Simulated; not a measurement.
# NiWO4 (P2/c): from the listed cell to zero pressure

Where does the pressure of NiWO4 (P2/c) vanish?

Computed with an electronic-structure code (DFT r²SCAN, scalar-relativistic, plane waves, PAW, unless a step's input says otherwise).

**1. Starting point**

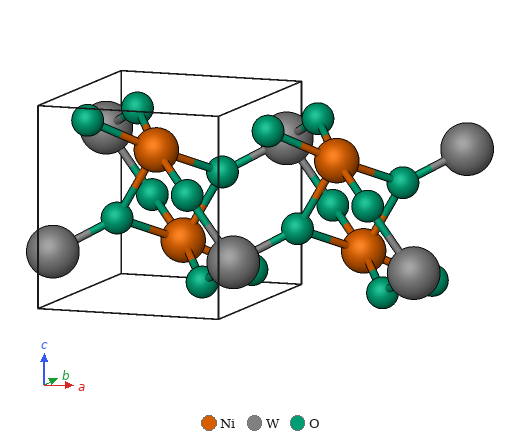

Start, viewed slightly off an axis; nickel orange, tungsten grey, oxygen teal. 2×1×1 cells are drawn. Atoms on the faces are drawn again on the opposite ones.

Coordinates:

```cif
data_structure
_symmetry_space_group_name_H-M 'P 1'
_symmetry_Int_Tables_number 1
_cell_length_a 4.5992
_cell_length_b 5.6606
_cell_length_c 4.9068
_cell_angle_alpha 90.000
_cell_angle_beta 90.030
_cell_angle_gamma 90.000
_cell_volume 127.74
loop_
_atom_site_label
_atom_site_type_symbol
_atom_site_fract_x
_atom_site_fract_y
_atom_site_fract_z
_atom_site_occupancy
Ni1 Ni 0.50000 0.66160 0.25000 1
Ni2 Ni 0.50000 0.33840 0.75000 1
W1 W 0.00000 0.17860 0.25000 1
W2 W 0.00000 0.82140 0.75000 1
O1 O 0.22410 0.11050 0.92040 1
O2 O 0.77590 0.11050 0.57960 1
O3 O 0.77590 0.88950 0.07960 1
O4 O 0.22410 0.88950 0.42040 1
O5 O 0.26440 0.37720 0.39530 1
O6 O 0.73560 0.37720 0.10470 1
O7 O 0.73560 0.62280 0.60470 1
O8 O 0.26440 0.62280 0.89530 1
```

The moments start at Ni 2.00 μB.

**2. First run, at the start cell**

File input.yaml:

```yaml
crystal:
  lattice:
    - [4.5992, 0.0, 0.0]
    - [0.0, 5.6606, 0.0]
    - [-0.0025691944, 0.0, 4.9067993274]
  atoms:
    - { symbol: Ni, position: [0.5, 0.6616, 0.25], spin: 2.0 }
    - { symbol: Ni, position: [0.5, 0.3384, 0.75], spin: 2.0 }
    - { symbol: W, position: [0.0, 0.1786, 0.25] }
    - { symbol: W, position: [0.0, 0.8214, 0.75] }
    - { symbol: O, position: [0.2241, 0.1105, 0.9204] }
    - { symbol: O, position: [0.7759, 0.1105, 0.5796] }
    - { symbol: O, position: [0.7759, 0.8895, 0.0796] }
    - { symbol: O, position: [0.2241, 0.8895, 0.4204] }
    - { symbol: O, position: [0.2644, 0.3772, 0.3953] }
    - { symbol: O, position: [0.7356, 0.3772, 0.1047] }
    - { symbol: O, position: [0.7356, 0.6228, 0.6047] }
    - { symbol: O, position: [0.2644, 0.6228, 0.8953] }
basis:
  ecutwfc: 420
  ecutrho_ratio: 4
kpoints:
  mp_grid: { grid: [4, 4, 4] }
hamiltonian:
  xc: pbe
scf:
  occupations: { method: gaussian, width: 0.05 }
output:
  forces: true
  stress: true
  eigenvalues: true
  populations: true
magnetization:
  spin_polarized: true
relax:
  f_tol: 0.03
  max_steps: 60
  cell: { stress_tol: 0.3 }
```

Run with:

```bash
$ dft run input.yaml --threads 8 --pin off --max-ram 22528MiB --backend cpu --events-out ev --progress --plain --runs-dir out
```

The log of the run:

```text
Warning: RAYON_NUM_THREADS=8 ignored (pool sized by the plan → 8); use --threads N
Engine: dft, x86_64-unknown-linux-gnu
Pseudopotentials: kind: paw
Pseudopotential: Ni, paw, valence charge 18, recommended cutoff 420 eV (normal), Ni.paw
Pseudopotential: W, paw, valence charge 14, recommended cutoff 420 eV (normal), W.paw
Pseudopotential: O, paw, valence charge 6, recommended cutoff 420 eV (normal), O.paw
Functional definition: PBE
  parameter kappa = 0.804
  parameter beta = 0.06672455060314922
  exchange = pbe_x(kappa = kappa, mu = beta*pi^2/3)
  correlation = pbe_c(beta = beta)
Crystal: 12 atoms, lattice volume = 127.745 Å³
Basis set: ecut = 420 eV, 2499 PW (Γ), exchange–correlation on 64×80×72 points (8 copies of the dense FFT grid, shifted against one another)
Bands: 70, of which v1, the nominal top of the filled ones, is band 56 counted from 1 (55 counted from 0)
Symmetry: 4 space group operations
Space group: P2/c (ITA 13), of the structure as read, at distance tolerance 5.0e-5 Å
Magnetic group: BNS 13.65 (UNI 72), of the structure as read, at distance tolerance 5.0e-5 Å
k-points: 30 of 64
Non-local potential: Ni, projectors of the file, l = 0: 3, l = 1: 2, l = 2: 3, l = 3: 1
Non-local potential: W, projectors of the file, l = 0: 3, l = 1: 2, l = 2: 2, l = 3: 1
Non-local potential: O, projectors of the file, l = 0: 2, l = 1: 2, l = 2: 1
PAW form: soft (Blöchl's): semilocal exchange-correlation on the pseudo side does not see the compensation charge
PAW one-centre angular grid: Ni, 590 points (default); XC on 64 Gauss nodes
PAW one-centre angular grid: W, 590 points (default); XC on 64 Gauss nodes
PAW one-centre angular grid: O, 110 points (default); XC on 64 Gauss nodes
Initial density: superposition of atomic densities (chi_scale 0.1, normalization cell, long waves kept (reshape's long-wave potential 0.11 eV rms))
Starting moments: Σ|m| = 4 μB on 2 of 12 sites
Initial wavefunctions: pseudopotential atomic-orbital guess
Functional: x = pbe(κ = 0.804, μ = 0.2195149727645171), c = pbe(β = 0.06672455060314922)
SCF iter   1: F=—  HF=-36995.710453 eV  |F-HF|=—  |Δ(HF+E_count)|=         —  Δρ=1.49e-1 (↑8.65e-2 ↓1.49e-1)  dr2=7.03e1  dr2_m=2.34e0  M=3.972 μB ∫|m|=3.974 μB  β_m=0.30  ethr=3.10e-3  ⟨swp⟩=6.0  Hψ=14829  notcnv=0  defer=2
Mixer restart at iter 1: flushing history
preconditioner: auto → Resta (q_TF=auto, 2.669 Å⁻¹)  ε∞=6.7  [insulator: Δε(μ)=0.070 eV  Ē_g=12.287 eV  σ=0.050 eV  W_gap=0.53  n_scr=38 (ndim 8)  ℏωp=29.4 eV  f_vac=0.001  D(μ)=2.25/eV (n_scr^D=14)  ε∞_Penn≈6.7]
spin=Collinear: Resta preconditioning applied to the charge; magnetization (m = ρ↑ − ρ↓) channel mixes plain (no charge-response kernel on spin).
SCF iter   2: F=—  HF=-36989.991005 eV  |F-HF|=—  |Δ(HF+E_count)|=    5.72e0  Δρ=5.24e-2 (↑3.45e-2 ↓5.24e-2)  dr2=1.11e1  dr2_m=4.47e-1  M=4.000 μB ∫|m|=4.023 μB  β_m=0.36  ethr=3.10e-3  ⟨swp⟩=3.0  Hψ=9747  notcnv=0  defer=376
SCF iter   3: F=—  HF=-36988.822097 eV  |F-HF|=—  |Δ(HF+E_count)|=    1.17e0  Δρ=2.90e-2 (↑1.66e-2 ↓2.90e-2)  dr2=2.06e0  dr2_m=1.28e-1  M=4.000 μB ∫|m|=4.043 μB  β_m=0.44  ethr=3.10e-3  ⟨swp⟩=2.6  Hψ=6793  notcnv=0  defer=534
SCF iter   4: F=—  HF=-36988.620520 eV  |F-HF|=—  |Δ(HF+E_count)|=   2.02e-1  Δρ=1.22e-2 (↑8.50e-3 ↓1.22e-2)  dr2=3.15e-1  dr2_m=1.79e-2  M=4.000 μB ∫|m|=4.066 μB  β_m=0.51  ethr=1.84e-3  ⟨swp⟩=2.0  Hψ=5370  notcnv=0  defer=534
SCF iter   5: F=—  HF=-36988.628209 eV  |F-HF|=—  |Δ(HF+E_count)|=   7.69e-3  Δρ=8.11e-3 (↑4.06e-3 ↓8.11e-3)  dr2=1.05e-1  dr2_m=7.51e-3  M=4.000 μB ∫|m|=4.082 μB  β_m=0.76  ethr=2.81e-4  ⟨swp⟩=2.8  Hψ=7245  notcnv=0  defer=521
SCF iter   6: F=—  HF=-36988.678279 eV  |F-HF|=—  |Δ(HF+E_count)|=         —  Δρ=2.82e-3 (↑1.55e-3 ↓2.82e-3)  dr2=1.30e-2  dr2_m=1.86e-3  M=4.000 μB ∫|m|=4.085 μB  β_m=0.76  ethr=9.41e-5  ⟨swp⟩=2.3  Hψ=7019  notcnv=0  defer=521
Mixer restart at iter 6: flushing history
SCF iter   7: F=—  HF=-36988.683622 eV  |F-HF|=—  |Δ(HF+E_count)|=   5.34e-3  Δρ=1.93e-3 (↑1.93e-3 ↓1.62e-3)  dr2=1.03e-2  dr2_m=4.46e-5  M=4.000 μB ∫|m|=4.083 μB  β_m=0.65  ethr=1.16e-5  ⟨swp⟩=2.0  Hψ=8139  notcnv=0  defer=531
SCF iter   8: F=—  HF=-36988.681731 eV  |F-HF|=—  |Δ(HF+E_count)|=   1.89e-3  Δρ=1.01e-3 (↑4.89e-4 ↓1.01e-3)  dr2=1.74e-3  dr2_m=1.60e-4  M=4.000 μB ∫|m|=4.084 μB  β_m=0.60  ethr=9.18e-6  ⟨swp⟩=2.0  Hψ=7912  notcnv=0  defer=524
SCF iter   9: F=—  HF=-36988.681644 eV  |F-HF|=—  |Δ(HF+E_count)|=   8.75e-5  Δρ=2.23e-4 (↑1.97e-4 ↓2.23e-4)  dr2=2.29e-4  dr2_m=1.45e-5  M=4.000 μB ∫|m|=4.083 μB  β_m=0.72  ethr=1.56e-6  ⟨swp⟩=2.6  Hψ=7337  notcnv=0  defer=526
SCF iter  10: F=—  HF=-36988.681827 eV  |F-HF|=—  |Δ(HF+E_count)|=   1.83e-4  Δρ=8.31e-5 (↑7.16e-5 ↓8.31e-5)  dr2=3.94e-5  dr2_m=8.40e-7  M=4.000 μB ∫|m|=4.083 μB  β_m=0.86  ethr=2.05e-7  ⟨swp⟩=2.0  Hψ=5600  notcnv=0  defer=526
SCF iter  11: F=—  HF=-36988.681861 eV  |F-HF|=—  |Δ(HF+E_count)|=   3.41e-5  Δρ=5.12e-5 (↑3.30e-5 ↓5.12e-5)  dr2=6.35e-6  dr2_m=1.70e-7  M=4.000 μB ∫|m|=4.083 μB  β_m=0.93  ethr=3.52e-8  ⟨swp⟩=2.0  Hψ=6447  notcnv=0  defer=526
SCF iter  12: F=—  HF=-36988.681862 eV  |F-HF|=—  |Δ(HF+E_count)|=   1.71e-6  Δρ=4.36e-6 (↑4.36e-6 ↓3.51e-6)  dr2=8.19e-8  dr2_m=1.34e-9  M=4.000 μB ∫|m|=4.083 μB  β_m=0.97  ethr=5.67e-9  ⟨swp⟩=2.0  Hψ=6056  notcnv=0  defer=526
SCF iter  13: F=-36988.681862 eV  HF=-36988.681862 eV  |F-HF|=5.53e-8  |Δ(HF+E_count)|=   1.07e-7  Δρ=5.32e-6 (↑2.97e-6 ↓5.32e-6)  dr2=7.01e-8  dr2_m=2.21e-9  M=4.000 μB ∫|m|=4.083 μB  ethr=7.31e-11  ⟨swp⟩=10.3  Hψ=20616  notcnv=0
SCF 1 converged in 13 iterations: F = -36988.681862 eV  dr2 = 7.01e-8
relax step   1: F+E_penalty+E_count = -36988.68186236 eV  Δ(F+E_penalty+E_count) = +0.000e0 eV  max|allowed force component| = 7.012e-1 eV/Å  Δτ_max = 0.0000 Å  P = +2.930 GPa  Ω = 127.745 Å³  (13 SCF iters, dr2 threshold 1.00e-7 eV, accepted)
[... from here on, the SCF cycles and remarks between the steps are left out ...]
relax step   2: F+E_penalty+E_count = -36988.79248642 eV  Δ(F+E_penalty+E_count) = -1.106e-1 eV  max|allowed force component| = 3.710e-1 eV/Å  Δτ_max = 0.0418 Å  P = +0.847 GPa  Ω = 129.069 Å³  energy of the carried Pulay correction = -6.430e-3 eV  (9 SCF iters, dr2 threshold 1.20e-6 eV, accepted)
relax step   3: F+E_penalty+E_count = -36988.81970888 eV  Δ(F+E_penalty+E_count) = -2.722e-2 eV  max|allowed force component| = 2.285e-1 eV/Å  Δτ_max = 0.0133 Å  P = -0.041 GPa  Ω = 130.053 Å³  energy of the carried Pulay correction = -1.117e-2 eV  (8 SCF iters, dr2 threshold 1.20e-6 eV, accepted)
relax step   4: F+E_penalty+E_count = -36988.80003964 eV  Δ(F+E_penalty+E_count) = +1.967e-2 eV  max|allowed force component| = 7.751e-1 eV/Å  Δτ_max = 0.0350 Å  P = -0.551 GPa  Ω = 131.148 Å³  energy of the carried Pulay correction = -1.639e-2 eV  (8 SCF iters, dr2 threshold 1.20e-6 eV, rejected (line search))
relax step   5: F+E_penalty+E_count = -36988.83112925 eV  Δ(F+E_penalty+E_count) = -1.142e-2 eV  max|allowed force component| = 4.355e-2 eV/Å  Δτ_max = 0.0152 Å  P = +0.219 GPa  Ω = 130.290 Å³  energy of the carried Pulay correction = -1.230e-2 eV  (11 SCF iters, accepted)
relax step   6: F+E_penalty+E_count = -36988.83111060 eV  Δ(F+E_penalty+E_count) = +1.865e-5 eV  max|allowed force component| = 3.611e-2 eV/Å  Δτ_max = 0.0026 Å  P = -0.215 GPa  Ω = 130.454 Å³  energy of the carried Pulay correction = -1.308e-2 eV  (6 SCF iters, dr2 threshold 9.50e-7 eV, accepted)
relax step   7: F+E_penalty+E_count = -36988.83181504 eV  Δ(F+E_penalty+E_count) = -7.044e-4 eV  max|allowed force component| = 1.998e-2 eV/Å  Δτ_max = 0.0053 Å  P = +0.021 GPa  Ω = 130.321 Å³  energy of the carried Pulay correction = -1.245e-2 eV  (8 SCF iters, dr2 threshold 8.15e-8 eV, accepted)
relax step   8: F+E_penalty+E_count = -36988.84555390 eV  Δ(F+E_penalty+E_count) = -1.374e-2 eV  max|allowed force component| = 2.003e-2 eV/Å  Δτ_max = 0.0000 Å  P = +0.188 GPa  Ω = 130.321 Å³  stress off target by 2.57e-1 GPa  SCF on the basis re-selected at this cell (its energy is not comparable with the rows above)  (9 SCF iters)
basis re-selected at this cell: Δ(F+E_penalty+E_count) = -1.374e-2 eV, ΔP = +0.167 GPa vs the last step (what re-selecting the basis moved, of the pressure what is left beyond the Pulay correction that the steps carried, after the strain that the cell walked since its last selection, with what the two solves' SCF thresholds leave and, on support functions, any second-order correction that the steps lacked; it is no measure of the basis error at this ecutwfc). This SCF's stress stands 2.57e-1 GPa from its target on what of the cell is left free (relax.cell.stress_tol is 3.00e-1 GPa) and its largest allowed force component is 2.00e-2 eV/Å (relax.f_tol is 3.00e-2 eV/Å): within both
WARN: an SCF from antiferromagnetic starting moments (-2.00, 2.00, 0.00, 0.00, 0.00, 0.00, 0.00, 0.00, 0.00, 0.00, 0.00, 0.00 Bohr magnetons, atom by atom) was not made, by what the run has read of turns of its moments that order reads lower: the deck asks for what bars it, or types moments that do (magnetization.spin_polarized, in the input reference, names some of the keys), or the run goes by scf.lower_state_search: light, the default, which as a rule tries one only behind a close that has lost an order of both signs, or on which an open d or half-filled 4f shell of a PAW file has lost a moment that was set nearer to Hund's than to what is left; or, under a Hubbard U, one that names an f shell that the input leaves bare beside given moments, or a larger moment for a shell of low spin that is given one. standard, with a start from the atoms, tries one behind each close (in a relaxation, ahead of its steps or at their end). To set out from that order, type those moments (crystal.atoms[].spin; where shells were raised to Hund's moment, beside crystal.symmetry.detect: false) under scf.lower_state_search: light. The bands of the close that named these starting moments, or of the one ahead of a search that led to it (under cold or Methfessel-Paxton smearing those of the Gaussian ahead of it) read a cost of -15.69 meV for the turn to them, carried on from a small turn (-15.69 by the pairs of d shells alone)
SCF converged after 9 iterations
Magnetization: 4.0000 μB (58.0000 up, 54.0000 down)
Absolute magnetization: 4.0901 μB (∫|ρ↑−ρ↓|, with the PAW one-centre terms)
Spin contamination: 0.0120 ħ² per cell (⟨S²⟩ above its minimum at these occupations)
Per-site moments (μB) at R_I (Å): [(1.542369267463418, 0.8436043583097069), (1.5423692674634182, 0.8436043583097068), (0.0326771759891374, 0.7506943369945165), (0.032677175989137476, 0.7506943369945167), (0.06338915153451731, 0.7918888676362977), (0.06338915153451716, 0.7918888676362972), (0.06338915153451716, 0.7918888676362977), (0.0633891515345171, 0.7918888676362972), (0.09241141895766158, 0.7506943369945165), (0.0924114189576619, 0.7506943369945167), (0.09241141895766186, 0.7506943369945173), (0.0924114189576618, 0.7506943369945167)]
Free energy (F): -36988.845554 eV
Harris-Foulkes:  -36988.845554 eV  (|F-HF|=1.58e-9)
Internal energy: -36988.845554 eV  (E = F + TS)
E sigma→0 (E₀):  -36988.845554 eV
Fermi energy:    10.894889 eV
--- Per-component energies (eV) ---
  E_band       = -1271.708838
  E_kinetic    = 2839.611481
  E_local      = -13468.074282  (includes V_loc(G=0)·N_el)
  E_nonlocal   = 1663.550795
  E_hartree    = 5357.327000
  E_xc         = -1282.383160
  E_vxc        = -1434.014416  (∫ρ·V_xc dr)
  E_paw        = -21650.728990  (= ΣΔE_a)
  E_vpaw       = -1587.453318  (= ΣTr[D̂ρ^β])
  E_aug_tail   = 0.020686  (compensation charges beyond the density's cutoff)
  E_ewald      = -10448.169085
  E_smearing   = -0.000000  (= −TS)
  E_closure    = 0.000000  (closes the sum)
  Σ components = -36988.845554   (vs F -36988.845554, Δ=0.00e0)
--- Forces (eV/Å), atoms counted from 1 ---
  atom   1  Ni     0.00000000     0.02003482     0.00000000
  atom   2  Ni     0.00000000    -0.02003482     0.00000000
  atom   3  W      0.00000000     0.01362611     0.00000000
  atom   4  W      0.00000000    -0.01362611     0.00000000
  atom   5  O     -0.00076640     0.00812298    -0.00814619
  atom   6  O      0.00076640     0.00812298     0.00814619
  atom   7  O      0.00076640    -0.00812298     0.00814619
  atom   8  O     -0.00076640    -0.00812298    -0.00814619
  atom   9  O     -0.00606848    -0.00911299     0.01185183
  atom  10  O      0.00606848    -0.00911299    -0.01185183
  atom  11  O      0.00606848     0.00911299    -0.01185183
  atom  12  O     -0.00606848     0.00911299     0.01185183
  max |Σ_I F_I| component: 0.00e0 eV/Å
--- Stress (GPa, compression-positive) ---
        0.168756       0.000000      -0.031878
        0.000000       0.256764       0.000000
       -0.031878       0.000000       0.138778
  P = ⅓ Tr σ = 0.1881 GPa (1.881 kbar)
--- Band table (eV; the first three rows and the last of 60) ---
  k-point 0 ↑: bands = ["-93.5273", "-93.5267", "-64.7373", "-64.7288", "-53.9094", "-53.9090", "-53.9078", "-53.9023", "-53.8838", "-53.8807", "-29.1319", "-29.0934", "-29.0403", "-28.9983", "-28.9649", "-28.9381", "-8.9481", "-7.6939", "-7.5828", "-7.4549", "-7.4379", "-7.3436", "-6.9553", "-6.7366", "3.3124", "3.6891", "4.0788", "4.0862", "4.5098", "4.6740", "4.9539", "5.1860", "5.2778", "5.8389", "5.9160", "6.2168", "6.4132", "6.4781", "6.9111", "7.0647", "7.1423", "7.4735", "8.0671", "8.0989", "8.1220", "8.4471", "8.6239", "8.9102", "8.9937", "8.9979", "9.1503", "9.2184", "9.2682", "9.4882", "9.5403", "9.5484", "9.6496", "10.3558", "12.8145", "13.1241", "13.3200", "13.3958", "14.0031", "14.1914", "15.8238", "16.9193", "17.5499", "17.8329", "18.2246", "20.4880"]
[... 3 lines left out ...]
--- Relaxed structure (7 steps of the walk, 6 accepted, 1 SCFs on fresh bases) ---
  F+E_penalty+E_count = -36988.84555390 eV   max|allowed force component| = 2.003e-2 eV/Å   (the final SCF, on the basis selected at the relaxed cell)
  cell:  # Å, volume = 130.3212 Å³
    - [4.610882048335812, 9.373979978642211e-20, -0.00028144435159192376]
    - [1.153730019723041e-19, 5.707762320172478, -1.7299290619283587e-17]
    - [-0.0028759878441330404, -1.4995661942350354e-17, 4.951822299090495]
  atoms:
    - { symbol: Ni, position: [0.49999999999999994, 0.654008112689296, 0.24999999999999994] }
    - { symbol: Ni, position: [0.49999999999999983, 0.3459918873107036, 0.7499999999999999] }
    - { symbol: W, position: [0.0, 0.17818103546828945, 0.24999999999999994] }
    - { symbol: W, position: [1.6263032587282567e-19, 0.8218189645317104, 0.7499999999999999] }
    - { symbol: O, position: [0.2204777994626105, 0.10970034336587074, 0.9308838614443401] }
    - { symbol: O, position: [0.7795222005373894, 0.10970034336587074, 0.5691161385556593] }
    - { symbol: O, position: [0.7795222005373893, 0.8902996566341291, 0.06911613855565951] }
    - { symbol: O, position: [0.22047779946261045, 0.8902996566341291, 0.4308838614443404] }
    - { symbol: O, position: [0.2597983069599419, 0.37735734012355315, 0.4045502584365641] }
    - { symbol: O, position: [0.740201693040058, 0.37735734012355315, 0.0954497415634358] }
    - { symbol: O, position: [0.7402016930400579, 0.6226426598764465, 0.5954497415634357] }
    - { symbol: O, position: [0.2597983069599418, 0.6226426598764465, 0.9045502584365638] }
--- Löwdin populations: 12 sites ---
  site symbol       q [e]    m [muB]
     0     Ni     16.8044     1.5206
     1     Ni     16.8044     1.5206
     2      W     12.1715     0.0699
     3      W     12.1715     0.0699
     4      O      6.7165     0.0821
     5      O      6.7165     0.0821
     6      O      6.7165     0.0821
     7      O      6.7165     0.0821
     8      O      6.6717     0.1209
     9      O      6.6717     0.1209
    10      O      6.6717     0.1209
    11      O      6.6717     0.1209
  spilling = 0.004423 (of n_electrons = 112.000000)
```

Caution: the run may have ended on a state that is not the lowest.

Run time: 1.9 min. Hardware: 8 threads of Intel Xeon at 2.10GHz (Emerald Rapids), shared host; peak memory 1.1 GiB.

The steps of the relaxation:

```csv
step,energy from step 1 (meV/atom),largest force component (eV/Å),pressure (GPa),volume (Å³/atom)
1,0.0,0.701,2.93,10.645
2,-9.2,0.371,0.85,10.756
3,-11.5,0.228,-0.04,10.838
4,-9.8,0.775,-0.55,10.929
5,-12.4,0.044,0.22,10.858
6,-12.4,0.036,-0.21,10.871
7,-12.5,0.020,0.02,10.860
8,-13.6,0.020,0.19,10.860
```

Step 1 is the start. Step 4 was tried and not accepted. Step 8 repeats the geometry before it on a plane-wave basis chosen anew for the final cell, which shifts the energy by -1.1 meV/atom.

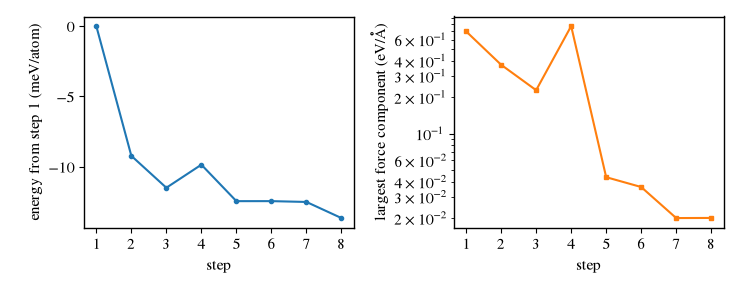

Energy and largest force along the relaxation.

Read off: volume 10.860 Å³/atom, pressure 0.19 GPa, mesh gap 0.65 eV, moments in the atoms' spheres Ni 1.54; O 0.06, 0.09 μB.

(Part 1 of 4 ends here.)
